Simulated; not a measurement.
# Bilayer YBrO as photoemission might map it

Two sheets of YBrO, cut from the crystal (space group R3̄m), with relaxed atoms (a = 3.833 Å in the plane). On the left, the states along lines of the zone; on the right, cuts at fixed wave vector, each scaled to its own maximum. Calculated with the r²SCAN functional (a plane-wave cutoff of 500 eV and 12 × 12 × 1 k-points). Zero is the highest filled state on the path.

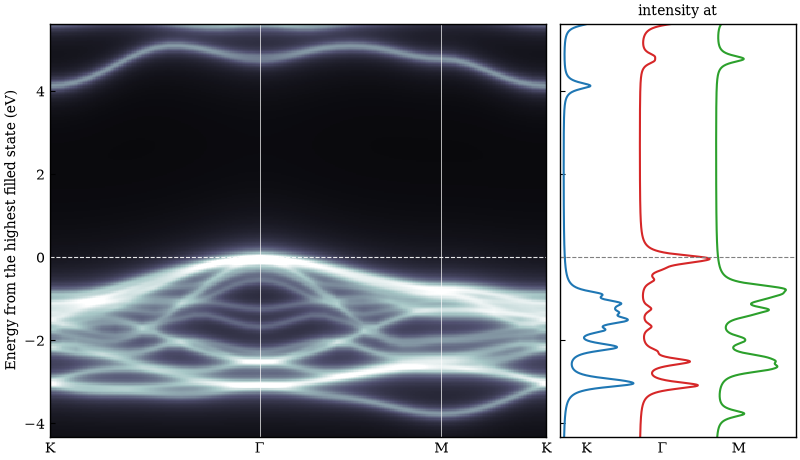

The highest filled state on the path lies at Γ, the lowest empty one at K: an indirect gap of 4.13 eV, with 4.72 eV for the smallest vertical step, at Γ. The curve at K has its uppermost filled peaks at −0.91, −1.11 and −1.33 eV.

For this picture levels are drawn 200 meV wide (full width at half height), and joined by number between the computed points, so a crossing can look like a narrow gap; bright means much weight. Kohn–Sham levels stand in for the energies that photoemission would measure, and matrix elements, which fade or hide some bands in a real spectrum, are left out. Photoemission itself sees only the part below zero. Whether YBrO takes this crystal structure at room conditions isn't tested here. Gaps from this functional are too small as a rule. Spin–orbit coupling is left out; a second run with it takes the gap on the mesh from 4.13 to 3.96 eV.

Run time: 53 s on 4 threads of Arm Neoverse V1, shared host (SCF, states at listed k-points, fields at the nuclei and DOS, r2SCAN, YBrO, 12 atoms, k-mesh 12×12×1, cutoff 500 eV).
